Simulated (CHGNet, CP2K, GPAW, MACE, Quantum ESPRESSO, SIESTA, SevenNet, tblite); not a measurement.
**How far do other methods lie from plane waves? Generalised stacking fault on (110) of BePd (80 atoms)**

One geometry of generalised stacking fault on (110) of BePd (80 atoms) is solved by several programs and methods. How far do their forces lie from a plane-wave PBE run?

Results are calculated, not measured.

**1. The cell**

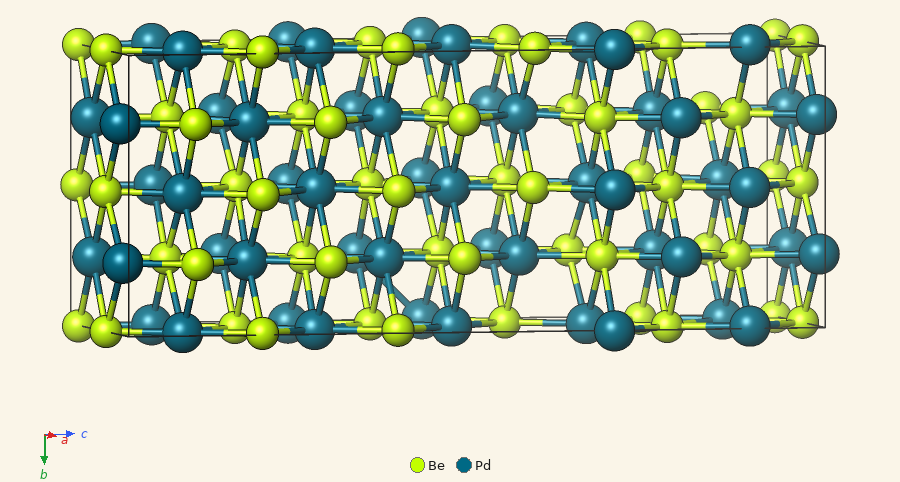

The cell (beryllium green, palladium blue). Some periodic images of atoms are drawn too.

The cell holds 80 atoms (40 Be and 40 Pd), with edges of 5.63, 7.96 and 20.00 Å. Recipe: CsCl-type BePd (a = 2.813 Å), cell with z along [110], 2 x 2 x 5 periods; the third cell vector is tilted by 0.750 of [001] and lengthened by 0 Å, so the cell holds one fault; displaced by a Gaussian of 0.01 Å. Then every atom was moved at random, 0.03 Å r.m.s. a Cartesian component. The density is 8.61 g/cm³.

**2. The reference input**

Quantum ESPRESSO 7.5: Kohn-Sham DFT, PBE, SSSP efficiency 1.3.0 pseudopotentials, plane waves. Its input, pw.in:

```
&control
  calculation = 'scf'
  pseudo_dir = './pseudo'
  outdir = './tmp'
  disk_io = 'none'
  tprnfor = .true.
  tstress = .true.
/
&system
  ibrav = 0
  nat = 80
  ntyp = 2
  ecutwfc = 55
  ecutrho = 440
  nosym = .true.
  occupations = 'smearing'
  smearing = 'fd'
  degauss = 0.003675
/
&electrons
  conv_thr = 4.0e-07
  electron_maxstep = 100
  mixing_beta = 0.2
  mixing_mode = 'local-TF'
  diagonalization = 'david'
/
ATOMIC_SPECIES
Be 9.012 Be.upf
Pd 106.420 Pd.upf
CELL_PARAMETERS angstrom
5.62600 0.00000 0.00000
0.00000 7.95637 0.00000
2.10975 0.00000 19.89091
ATOMIC_POSITIONS crystal
Be 0.61801 0.99881 0.99923
Pd 0.20993 0.99751 0.09857
Be 0.11973 0.00236 0.00127
Pd 0.72255 0.00119 0.10046
[... 74 atom lines left out ...]
Be 0.16226 0.75629 0.90068
Pd 0.37437 0.74524 0.00034
K_POINTS gamma
```

```console
$ OMP_NUM_THREADS=1 mpirun -np 4 pw.x -in pw.in > output.txt
```

Run time: 2.5 min. Hardware: 4 MPI ranks of Arm Neoverse V1, shared host; peak memory 2.7 GiB; 9.9 min of CPU time.

It converged with an r.m.s. force component of 0.37 eV/Å and a pressure of 7.5 GPa.

**3. What was run beside it**

- CHGNet: machine-learned potential, published weights.
- CP2K 2026.2: Gaussian basis with GTH pseudopotentials and a plane-wave density; labels give functional, basis (MOLOPT sets; SR short-range, UZH the newer set with its own potentials), grid cutoff/relative cutoff and solver (OT: orbital transformation; TRS4, TC2, SIGN: linear-scaling purification with its sparsity filter), or its built-in tight binding.
- GPAW 26.7.0: PAW with atomic orbitals (LCAO), plane waves or a real-space grid of spacing h.
- MACE: machine-learned potential, published weights.
- Quantum ESPRESSO 7.5: plane waves; labels (QE) give functional, pseudopotential set and cutoffs of waves/density.
- SevenNet: machine-learned potential, published weights.
- tblite 0.8.0: extended tight binding, driven from Python.

All use the same cell and atoms, and the electronic-structure runs the same k-mesh.

**4. Side by side**

Differences are against the reference: forces as r.m.s. over components, share as that over the reference's r.m.s. force, slope as the fitted ratio of a run's forces to the reference's.

```tsv
run	Δ force, r.m.s. (meV/Å)	share (%)	slope	Δ pressure (GPa)	cores	CPU time	memory (GiB)
reference	-	-	-	-	4	9.9 min	2.7
CHGNet 0.3.0 potential	208	56.5	0.648	-2.69	1	-	-
CP2K LDA, DZVP-MOLOPT-SR, 600/50 Ry, diagonalisation	41.5	11.3	0.917	-14.4	4	-	-
CP2K PBE+D3, DZVP-MOLOPT-SR, 600/50 Ry, diagonalisation	29.6	8.06	1.030	-6.29	4	-	-
CP2K PBE, DZVP-MOLOPT-SR, 600/20 Ry, diagonalisation (coarse)	1125	306	1.227	4.01	4	-	-
CP2K PBE, DZVP-MOLOPT-SR, 600/50 Ry, diagonalisation	24.4	6.64	1.050	1.60	4	-	-
GPAW PBE, plane waves 450 eV	9.82	2.67	1.013	0.216	2	-	-
MACE MP-0b2 small potential	186	50.5	0.766	-3.48	1	-	-
QE PBE, sssp-1.3.0-efficiency, 25/200 Ry (coarse)	115	31.4	1.026	-330	2	3.7 min	0.82
SevenNet l3i5 potential	166	45.1	0.721	-3.08	1	-	-
tblite GFN1-xTB	211	57.3	0.958	14.7	1	-	-
```

Rows marked coarse were listed beforehand as settings not expected to be converged; some can still land near the reference.

Runs without a result: SIESTA PBE, DZP, shift 0.01 Ry, mesh 300 Ry (stopped at the start); GPAW PBE, LCAO dzp, h 0.2 Å (cut off at its time limit); CP2K PBE, SZV-MOLOPT-SR, 600/50 Ry, diagonalisation (stopped at the start); SIESTA PBE, SZP, shift 0.01 Ry, mesh 300 Ry (stopped at the start); GPAW PBE, LCAO dzp, h 0.2 Å, other mixer settings (cut off at its time limit); SIESTA PBE, DZP, shift 0.01 Ry, mesh 100 Ry (stopped at the start); GPAW LDA, LCAO dzp, h 0.2 Å (cut off at its time limit).

CPU time is summed over cores on shared hosts, so it is rough.

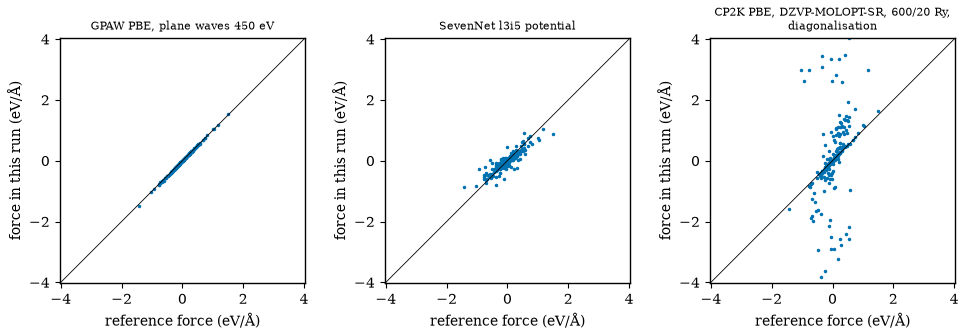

Force components against those of the reference; the line marks equality. Points beyond the frame are left out.

**5. Findings**

Forces lie from 2.7 % (GPAW PBE, plane waves 450 eV) to 306 % (CP2K PBE, DZVP-MOLOPT-SR, 600/20 Ry, diagonalisation, coarse) of the reference's r.m.s. force of 0.37 eV/Å away from it. Other PBE runs on plane waves or a grid: GPAW PBE, plane waves 450 eV 2.7 % of the r.m.s. force; the reference has errors of its own, so differences under a few per cent don't tell which side is nearer the exact PBE result. The PBE run in local orbitals, coarse settings apart, differs by 6.6 % (CP2K PBE, DZVP-MOLOPT-SR, 600/50 Ry, diagonalisation); basis, grid and potentials can all enter. Tight binding differs by 57 % (tblite GFN1-xTB); it is another model, with fitted parameters of its own, and the xTB methods hold dispersion.

Machine-learned potentials differ by 45 % (SevenNet l3i5 potential) to 57 % (CHGNet 0.3.0 potential); they were trained on other programs' data. The reference samples few k-points for this cell, and its sampling error, which other DFT runs on the same mesh share, can be part of so large a difference. Among those trained on PBE data the slope goes as low as 0.65, with a correlation of 0.83, so directions differ as well as sizes. Rows with another functional or a dispersion term differ by 8.1 % (CP2K PBE+D3, DZVP-MOLOPT-SR, 600/50 Ry, diagonalisation) to 11 % (CP2K LDA, DZVP-MOLOPT-SR, 600/50 Ry, diagonalisation), which mixes the change of model with differences of basis and potentials. Runs with settings chosen to be coarse differ by 31 % (QE PBE, sssp-1.3.0-efficiency, 25/200 Ry) to 306 % (CP2K PBE, DZVP-MOLOPT-SR, 600/20 Ry, diagonalisation), their programs' other errors included. Pressures at PBE, coarse settings apart, lie +0.22 to +1.60 GPa from the reference's. A pressure off by over 25 GPa (QE PBE, sssp-1.3.0-efficiency, 25/200 Ry) is no usable stress for this cell.

Caveats: Periodic xTB results under one method name differ between programs and library versions. The potentials hold different valence shells: 880 electrons in the reference, 720 in GPAW; this bears on differences. The reference's pressure holds the uncorrected Pulay stress of its 55 Ry basis, so small pressure differences may be the reference's own error. Machine-learned potentials mimic data converged in k, so the reference's own k-point error enters their differences. The cell is under 6 Å thick along one periodic direction, so every atom has periodic images of itself close by, which move with it. The reference's stress is far from hydrostatic: its diagonal is 16.6, 0.5, 5.3 GPa, compression counted positive. The host structure and its lattice constant were typed by rule, without a check against the phase diagram. The electronic-structure runs sample only Γ, in a cell whose shortest periodic width is 6 Å, which is coarse for a cell with partly filled levels. The reference's pressure of 7.5 GPa reflects the volume that the recipe set, positions that aren't this level's minimum and the coarse k-sampling. Spin–orbit coupling is left out. Where levels are smeared, the DFT runs use Fermi–Dirac occupations at 580 K (0.05 eV), and energies are free energies. The atoms were displaced at random, and shares hang on the size of the forces that this gives. The reference's cutoffs and mesh weren't converged further here.

[Logs are printed without paths, hosts, clocks, repeated set-up lines and the standing remarks that a program may print on its own settings, such as how far it seeks lower states.]

[Hosts, paths, dates, database ids (printed as entryN), source tags and the programs' standing remarks are cut or masked in the printed files.]

[Cells were taken only where this reference lay near another plane-wave run.]
